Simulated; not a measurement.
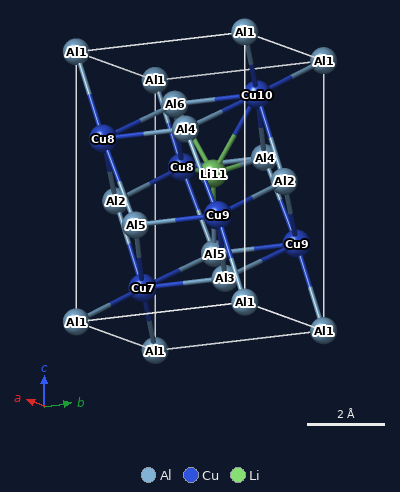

Fig. 1: The input geometry (ball-and-stick view of the cell of the calculation, seen at an oblique angle; atoms are numbered from 1 in the order of the input).

**Run report: LiAl6Cu4, single-point calculation**

- system: LiAl6Cu4 (defect cell, 11 atoms in the cell)
- method: DFT PBE, scalar-relativistic, plane waves, PAW, PAW set soft_1, no spin polarisation

The structure derives from a Materials Project entry. Figures and captions count atoms from 1; the log counts them from 0 in places.

Output
```
Engine: dft, aarch64-unknown-linux-gnu
Pseudopotentials: kind: paw
Pseudopotential: Al, paw, valence charge 3, recommended cutoff 420 eV (normal), [file]
Pseudopotential: Cu, paw, valence charge 19, recommended cutoff 420 eV (normal), [file]
Pseudopotential: Li, paw, valence charge 3, recommended cutoff 420 eV (normal), [file]
Functional definition: PBE
  parameter kappa = 0.804
  parameter beta = 0.06672455060314922
  exchange = pbe_x(kappa = kappa, mu = beta*pi^2/3)
  correlation = pbe_c(beta = beta)
Crystal: 11 atoms, lattice volume = 149.801 Å³
Basis set: ecut = 420 eV, 2919 PW (Γ), exchange–correlation on 60×72×96 points (8 copies of the dense FFT grid, shifted against one another)
Bands: 60, of which v1, the nominal top of the filled ones, is band 49 counted from 1 (48 counted from 0)
Symmetry: 1 space group operations
Space group: P1 (ITA 1), of the structure as read, at distance tolerance 5.3e-5 Å
k-points: 100 of 192 (time reversal used)
Non-local potential: Al, projectors of the file, l = 0: 2, l = 1: 2, l = 2: 1
Non-local potential: Cu, projectors of the file, l = 0: 3, l = 1: 2, l = 2: 3, l = 3: 1
Non-local potential: Li, projectors of the file, l = 0: 3, l = 1: 2, l = 2: 1
PAW form: soft (Blöchl's): semilocal exchange-correlation on the pseudo side does not see the compensation charge
PAW one-centre angular grid: Al, 110 points (default); XC on 64 Gauss nodes
PAW one-centre angular grid: Cu, 590 points (default); XC on 64 Gauss nodes
PAW one-centre angular grid: Li, 110 points (default); XC on 96 Gauss nodes
Initial density: superposition of atomic densities (chi_scale 0.1, normalization cell, long waves kept (reshape's long-wave potential 0.05 eV rms))
Initial wavefunctions: pseudopotential atomic-orbital guess
Functional: x = pbe(κ = 0.804, μ = 0.2195149727645171), c = pbe(β = 0.06672455060314922)
SCF iter   1: F=—  HF=-29944.990242 eV  |F-HF|=—  |Δ(HF+E_count)|=         —  Δρ=3.60e-1  dr2=1.54e2  ethr=3.10e-3  ⟨swp⟩=10.1  Hψ=28174  notcnv=0
preconditioner: auto → Kerker (q_TF=auto, 2.538 Å⁻¹)  [metal: Δε(μ)=0.011 eV  Ē_g=6.133 eV  σ=0.150 eV  W_gap=0.04  n_scr=38 (ndim 8)  ℏωp=24.1 eV  f_vac=0.000  D(μ)=4.57/eV (n_scr^D=36)]
SCF iter   2: F=—  HF=-29932.757822 eV  |F-HF|=—  |Δ(HF+E_count)|=    1.22e1  Δρ=1.26e-1  dr2=2.65e1  ethr=3.10e-3  ⟨swp⟩=2.9  Hψ=12861  notcnv=0  defer=355
SCF iter   3: F=—  HF=-29929.834554 eV  |F-HF|=—  |Δ(HF+E_count)|=    2.92e0  Δρ=6.25e-2  dr2=6.77e0  ethr=3.10e-3  ⟨swp⟩=3.1  Hψ=12010  notcnv=0  defer=395
SCF iter   4: F=—  HF=-29929.014361 eV  |F-HF|=—  |Δ(HF+E_count)|=   8.20e-1  Δρ=1.99e-2  dr2=9.68e-1  ethr=3.10e-3  ⟨swp⟩=2.5  Hψ=9341  notcnv=0  defer=390
SCF iter   5: F=—  HF=-29928.938470 eV  |F-HF|=—  |Δ(HF+E_count)|=   7.59e-2  Δρ=1.42e-2  dr2=2.23e-1  ethr=9.98e-4  ⟨swp⟩=2.1  Hψ=9120  notcnv=0  defer=401
SCF iter   6: F=—  HF=-29928.881294 eV  |F-HF|=—  |Δ(HF+E_count)|=   5.72e-2  Δρ=2.87e-3  dr2=9.42e-3  ethr=2.30e-4  ⟨swp⟩=2.1  Hψ=10541  notcnv=0  defer=391
SCF iter   7: F=—  HF=-29928.883666 eV  |F-HF|=—  |Δ(HF+E_count)|=   2.37e-3  Δρ=2.12e-3  dr2=7.03e-3  ethr=9.71e-6  ⟨swp⟩=2.0  Hψ=9364  notcnv=0  defer=391
SCF iter   8: F=—  HF=-29928.882742 eV  |F-HF|=—  |Δ(HF+E_count)|=   9.24e-4  Δρ=1.29e-3  dr2=1.95e-3  ethr=7.25e-6  ⟨swp⟩=2.0  Hψ=8021  notcnv=0  defer=391
SCF iter   9: F=—  HF=-29928.882426 eV  |F-HF|=—  |Δ(HF+E_count)|=   3.16e-4  Δρ=4.86e-4  dr2=3.43e-4  ethr=2.01e-6  ⟨swp⟩=2.1  Hψ=7667  notcnv=0  defer=386
SCF iter  10: F=—  HF=-29928.882393 eV  |F-HF|=—  |Δ(HF+E_count)|=   3.35e-5  Δρ=4.98e-5  dr2=5.74e-6  ethr=3.54e-7  ⟨swp⟩=2.5  Hψ=8499  notcnv=0  defer=386
SCF iter  11: F=—  HF=-29928.882373 eV  |F-HF|=—  |Δ(HF+E_count)|=   1.98e-5  Δρ=4.86e-5  dr2=3.38e-6  ethr=5.92e-9  ⟨swp⟩=2.0  Hψ=8932  notcnv=0  defer=386
SCF iter  12: F=—  HF=-29928.882374 eV  |F-HF|=—  |Δ(HF+E_count)|=   7.45e-7  Δρ=1.93e-5  dr2=5.70e-7  ethr=3.49e-9  ⟨swp⟩=2.0  Hψ=8310  notcnv=0  defer=386
SCF iter  13: F=—  HF=-29928.882374 eV  |F-HF|=—  |Δ(HF+E_count)|=   2.33e-8  Δρ=1.90e-5  dr2=3.64e-7  ethr=1.03e-10  ⟨swp⟩=16.1  Hψ=42608  notcnv=0
SCF iter  14: F=-29928.882374 eV  HF=-29928.882374 eV  |F-HF|=5.64e-8  |Δ(HF+E_count)|=   6.11e-8  Δρ=5.69e-6  dr2=4.62e-8  ethr=1.03e-10  ⟨swp⟩=6.0  Hψ=36520  notcnv=0
SCF 1 converged in 14 iterations: F = -29928.882374 eV  dr2 = 4.62e-8
  greatest PAW one-centre occupation: 1.000 electrons in one spin orbital (limit 2), on the Li atom at site 10 (counted from 0), in its partial waves of l = 0
```

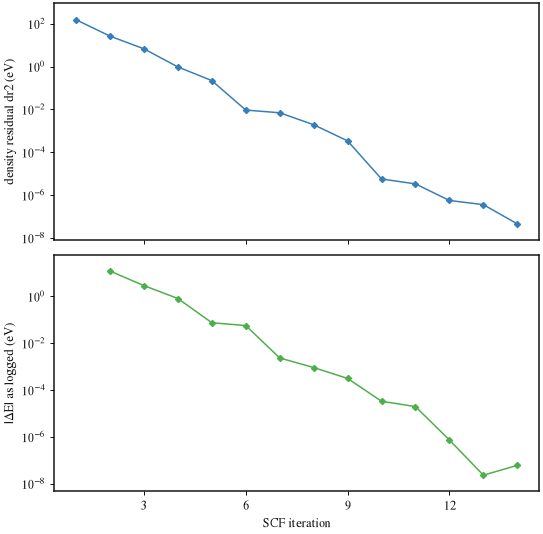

Fig. 2: Convergence of the self-consistent field: density residual dr2 and size of the energy change against the SCF iteration. The residual falls at every step.

```
SCF converged after 14 iterations
Free energy (F): -29928.882374 eV
Harris-Foulkes:  -29928.882374 eV  (|F-HF|=5.64e-8)
Internal energy: -29928.849021 eV  (E = F + TS)
E sigma→0 (E₀):  -29928.865697 eV
Entropy (-TS):   -0.033352 eV (-3.032 meV/atom)
Fermi energy:    11.237861 eV
--- Per-component energies (eV) ---
  E_band       = -1927.369072
  E_kinetic    = 1214.620073
  E_local      = -25015.912363  (includes V_loc(G=0)·N_el)
  E_nonlocal   = 3576.287263
  E_hartree    = 10912.395264
  E_xc         = -519.225177
  E_vxc        = -553.829466  (∫ρ·V_xc dr)
  E_paw        = -10084.170899  (= ΣΔE_a)
  E_vpaw       = -2973.323488  (= ΣTr[D̂ρ^β])
  E_aug_tail   = 0.004071  (compensation charges beyond the density's cutoff)
  E_ewald      = -10012.847254
  E_smearing   = -0.033352  (= −TS)
  E_closure    = 0.000000  (closes the sum)
  Σ components = -29928.882374   (vs F -29928.882374, Δ=0.00e0)
--- Forces (eV/Å), atoms counted from 1 ---
  atom   1  Al     0.03451607    -0.09129807     0.02083311
  atom   2  Al    -0.00050479     0.01221081    -0.06727626
  atom   3  Al    -0.07319242     0.03558733    -0.01297042
  atom   4  Al     6.15932817    -2.82882029    -3.31861347
  atom   5  Al     0.56398600     0.61012072     0.31611708
  atom   6  Al    -0.58245396    -2.42146023     1.01084315
  atom   7  Cu     0.01669595     0.02610387    -0.03564140
  atom   8  Cu     0.34668246    -0.18133551     0.14666460
  atom   9  Cu    -0.08366928    -0.05043871     0.11275934
  atom  10  Cu    -0.05217906     0.05535588     0.22581834
  atom  11  Li    -6.32921354     4.83397273     1.60150249
  max |Σ_I F_I| component: 3.66e-5 eV/Å
--- Stress (GPa, compression-positive) ---
       12.662043      -2.930452      -4.789182
       -2.930453       8.011162       0.592689
       -4.789182       0.592689       6.960467
  P = ⅓ Tr σ = 9.2112 GPa (92.112 kbar)
--- Band table (eV; the first three rows and the last of 100) ---
  k-point 0: bands = ["-102.9696", "-102.9503", "-102.9385", "-102.9083", "-60.3521", "-60.3234", "-60.3167", "-60.3081", "-60.3048", "-60.3024", "-60.2979", "-60.2939", "-60.2874", "-60.2737", "-60.2628", "-60.2575", "-36.2615", "0.1319", "2.5441", "3.1835", "4.7626", "5.2066", "5.3929", "6.0432", "6.0580", "6.0713", "6.3804", "6.4158", "6.4323", "6.4523", "6.7387", "6.7851", "6.8206", "6.8639", "6.8772", "7.0539", "7.0793", "7.2144", "7.2352", "7.2900", "7.4452", "7.6928", "8.0649", "8.1421", "8.4494", "10.1659", "10.4767", "10.7583", "11.0009", "11.5901", "12.3069", "12.5523", "13.2585", "13.6249", "13.8398", "14.6761", "15.3055", "15.5883", "16.0626", "16.2277"]
  k-point 1: bands = ["-102.9696", "-102.9503", "-102.9385", "-102.9083", "-60.3521", "-60.3234", "-60.3167", "-60.3081", "-60.3048", "-60.3024", "-60.2979", "-60.2939", "-60.2874", "-60.2737", "-60.2628", "-60.2575", "-36.2615", "0.3079", "1.6732", "4.2095", "4.8553", "5.2189", "5.3795", "5.9691", "6.0877", "6.1143", "6.3479", "6.3989", "6.4155", "6.4431", "6.5939", "6.7183", "6.8125", "6.8310", "6.8779", "7.0434", "7.1368", "7.1744", "7.2357", "7.2654", "7.4672", "7.7706", "8.0082", "8.2376", "8.4593", "9.4270", "10.1207", "10.6566", "11.1782", "11.8755", "12.0137", "13.2689", "13.8890", "14.1891", "14.4632", "14.7655", "14.8658", "15.2498", "15.5079", "15.6153"]
  k-point 2: bands = ["-102.9696", "-102.9503", "-102.9385", "-102.9083", "-60.3521", "-60.3234", "-60.3167", "-60.3081", "-60.3048", "-60.3024", "-60.2979", "-60.2939", "-60.2874", "-60.2737", "-60.2628", "-60.2575", "-36.2615", "0.8034", "0.8581", "4.9776", "5.0677", "5.2185", "5.2583", "5.9852", "6.0368", "6.2288", "6.2857", "6.2977", "6.3409", "6.4635", "6.5096", "6.6438", "6.7573", "6.8140", "6.8728", "7.0294", "7.0650", "7.1768", "7.2535", "7.4591", "7.5263", "7.8741", "8.0015", "8.1495", "8.1973", "9.1122", "9.2752", "10.9630", "11.5081", "12.4491", "12.7133", "12.9276", "13.4530", "14.2423", "14.4104", "14.7062", "14.8891", "15.0992", "15.6402", "15.9266"]
  k-point 99: bands = ["-102.9696", "-102.9503", "-102.9385", "-102.9083", "-60.3521", "-60.3234", "-60.3169", "-60.3082", "-60.3049", "-60.3024", "-60.2977", "-60.2942", "-60.2873", "-60.2737", "-60.2628", "-60.2575", "-36.2612", "3.5998", "3.7921", "3.8379", "3.8838", "4.0172", "4.1877", "4.8679", "4.9557", "5.9764", "6.0255", "6.4175", "6.4924", "6.4981", "6.5177", "6.6862", "6.6998", "6.7443", "6.7612", "6.7719", "6.7865", "7.0576", "7.0850", "7.1381", "7.1805", "7.1913", "7.2495", "7.7378", "7.8101", "9.3579", "9.4628", "10.3643", "10.9428", "11.4325", "11.9180", "11.9567", "12.0605", "15.2292", "16.1025", "16.1979", "16.3527", "16.4712", "16.5458", "16.7824"]
```

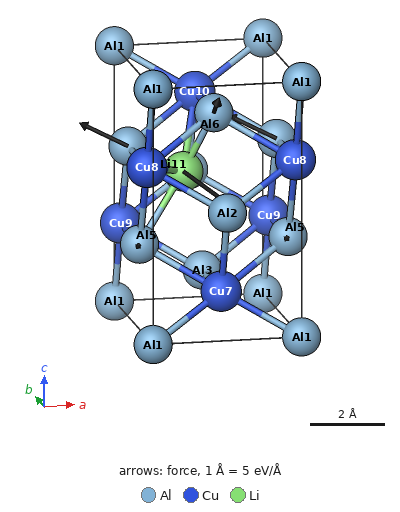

Fig. 3: Forces on the atoms as black arrows (ball-and-stick view of the cell of the calculation, seen slightly off an axis; atoms are numbered from 1 in the order of the input); the smallest are left out. The largest act on Li11 (8.12 eV/Å); Al4 (7.55 eV/Å); Al6 (2.69 eV/Å). The geometry is not a stationary point of this energy.

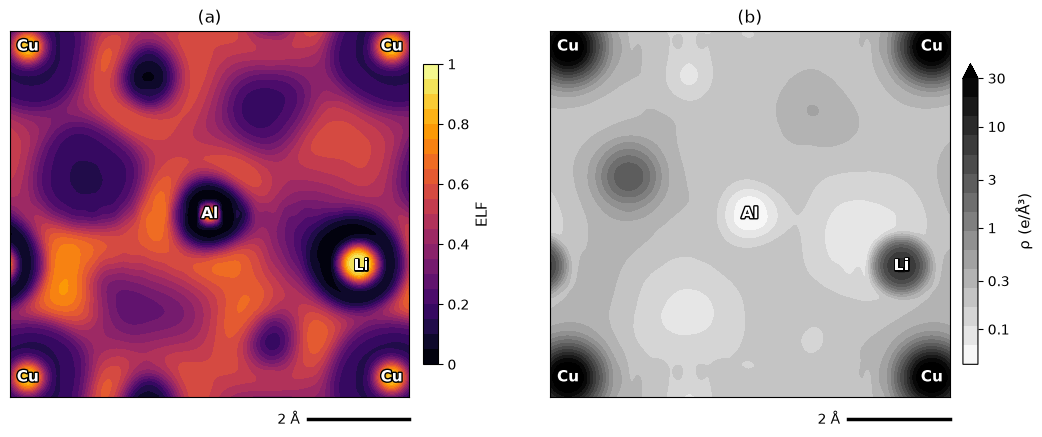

Fig. 4: (a) ELF; (b) valence pseudo-density on the (11̄0) plane of the calculation cell. Li–Cu (2.28 Å): ρ at the midpoint is about 0.35 e/Å³; the ELF is about 0.35 at the midpoint; no shared electron pair. Away from the nuclei the density in this plane falls to 0.07 e/Å³ at its lowest. The strong features right at Cu and Li lie inside the PAW spheres (semicore, d or f shells) and say nothing about bonding. Core electrons are frozen (PAW), so the fields are smoothed inside the atomic spheres.

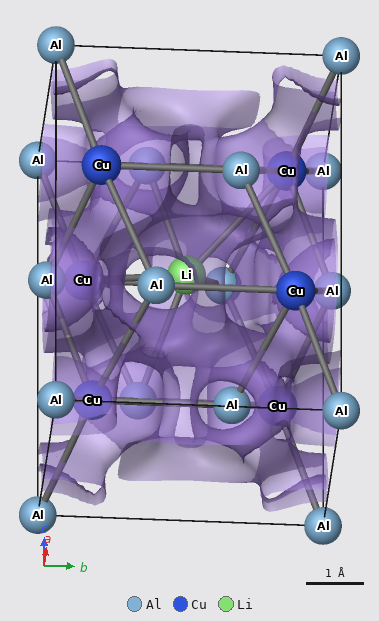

Fig. 5: Isosurface of the electron localisation function at 0.5 (purple), seen at an oblique angle. Core shells and regions of very low density are left out. Sticks mark near contacts. The outline is the calculation cell. The ELF exceeds this value in one network that runs through the whole crystal, counted in one cell of 11 atoms.  Values along the shortest contacts: Li–Al (1.68 Å): the ELF is about 0.15 at the midpoint; no localised pair between them. Li–Cu (2.28 Å): the ELF is about 0.35 at the midpoint (no localised pair between them).

This output came from the following input.

The input
```yaml
crystal:
  lattice:
    - [-4.142510296, 0.0, 0.0]
    - [0.0, 0.0, -5.0399463015]
    - [0.0, -7.1750383035, 0.0]
  atoms:
    - { symbol: Al, position: [0.0, 0.0, 0.0] }
    - { symbol: Al, position: [0.5, 0.0, 0.5] }
    - { symbol: Al, position: [0.5, 0.6487887814, 0.1666666667] }
    - { symbol: Al, position: [0.0, 0.6487887814, 0.6666666667] }
    - { symbol: Al, position: [0.0, 0.3512112186, 0.3333333333] }
    - { symbol: Al, position: [0.5, 0.3512112186, 0.8333333333] }
    - { symbol: Cu, position: [0.5, 0.159786301, 0.1666666667] }
    - { symbol: Cu, position: [0.0, 0.159786301, 0.6666666667] }
    - { symbol: Cu, position: [0.0, 0.840213699, 0.3333333333] }
    - { symbol: Cu, position: [0.5, 0.840213699, 0.8333333333] }
    - { symbol: Li, position: [0.3333333333, 0.4999776721, 0.5833333333] }
basis:
  ecutwfc: 420
kpoints:
  mp_grid: { grid: [8, 6, 4] }
hamiltonian:
  xc: pbe
  pseudopotentials: { kind: paw, paw: { folder: soft_1 } }
scf:
  occupations: { method: gaussian, width: 0.15 }
output:
  forces: true
  stress: true
  eigenvalues: true
  write_density: true
  write_potential: true
  elf: true
  volumetric_format: npy
```

Command:
```bash
dft run input.yaml --threads 4 --pin off --max-ram 8192MiB --backend cpu --events-out ev --progress --plain --runs-dir out
```

Results in brief

- outcome: converged
- electrons treated: 97
- free energy: −29928.8824 eV
- Fermi energy: 11.238 eV
- gap on the k-point mesh: none (metallic)
- pressure: 9.21 GPa
- largest force (length of the vector): 8.123 eV/Å
- hardware: 4 threads of Arm Neoverse V2, 24 GiB of memory available, shared host
- wall time: 46 s (CPU time 3 min)
- peak memory: 0.88 GiB
